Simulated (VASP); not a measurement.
# Electronic density of states of TiCo

TiCo (space group Pm3̄m, No. 221), with a = 2.943 Å. An optB86b-vdW calculation by VASP (11 × 11 × 11 k-points). The cell was relaxed with optB86b-vdW. Zero is the Fermi level.

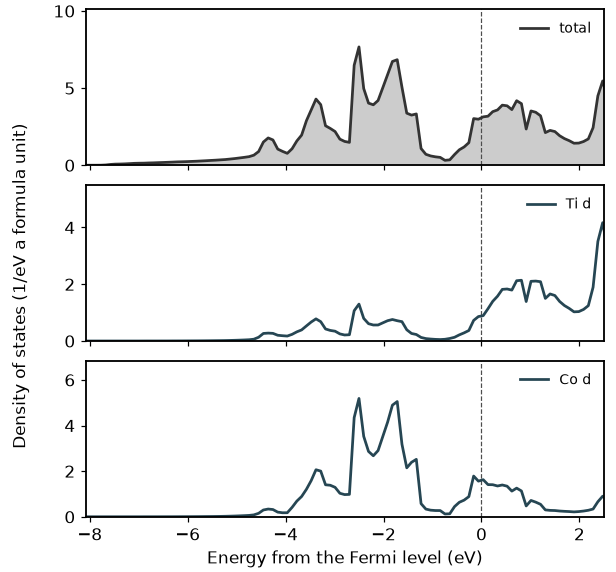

The density of states at the Fermi level is 3.4 per eV and formula unit; within 0.3 eV of it the states are a mix of Co d (50 %) and Ti d (30 %). Free of electron–phonon enhancement, the electronic heat capacity that goes with it has γ = 7.9 mJ/(mol K²). From about −7.6 eV up to zero the filled states follow one another without a break and hold 13 electrons a formula unit; taken together they are mostly Co d (about 55 %), then Ti d (15 %). The run's other 8 electrons a formula unit lie deeper. The run allowed for magnetic moments and ended with none. The curves by orbital and the shares of the total count only what lies inside spheres round the atoms; the rest lies between them. Whether TiCo takes this structure at room conditions isn't tested here.

The run (VASP, SCF and DOS, optB86b-vdW, spin-polarised, TiCo, 2 atoms, k-mesh 11×11×11, cutoff 400 eV) took 13 s on 4 MPI ranks of Intel Xeon 6975P-C (Granite Rapids), shared host.
